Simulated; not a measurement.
# How much light does one layer of GeSe absorb?

A sheet of GeSe, with a period of 4.280 Å along x and 3.973 Å along y. Its cell was built from a single layer of GeS, with all S replaced by Se. The run used PBE, for independent particles, on a mesh of 12 × 12 × 1 k-points, with Gaussian lines of 0.17 eV full width. The curve is for a free sheet in a vacuum, with light falling on it at a right angle.

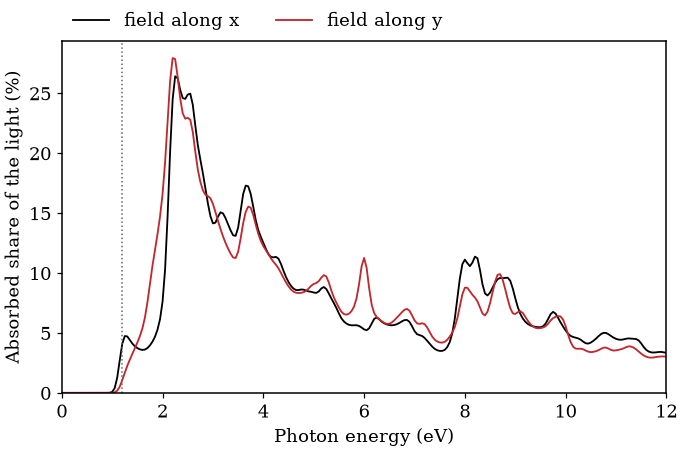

The dotted line marks the smallest vertical gap on the mesh, 1.20 eV. In the range drawn, with the field along x, absorption is strongest at 2.2 eV, where the sheet takes up 26.4 % of the light. With the field along y, absorption is strongest at 2.2 eV, where the sheet takes up 27.9 % of the light.

The attraction between electron and hole, which binds excitons especially strongly in sheets, is left out. Local fields are left out too. PBE as a rule gives too small a gap, which the missing attraction, strong in sheets, offsets in part. Whether the sheet is stable in this form isn't tested.

Values given without a source come from calculations.

The run (SCF and optical response, PBE, GeSe, 4 atoms, k-mesh 6×7×1, cutoff 420 eV, dense mesh 12×12×1) took 69 s on 4 threads of Intel Xeon Platinum 8488C (Sapphire Rapids), shared host.
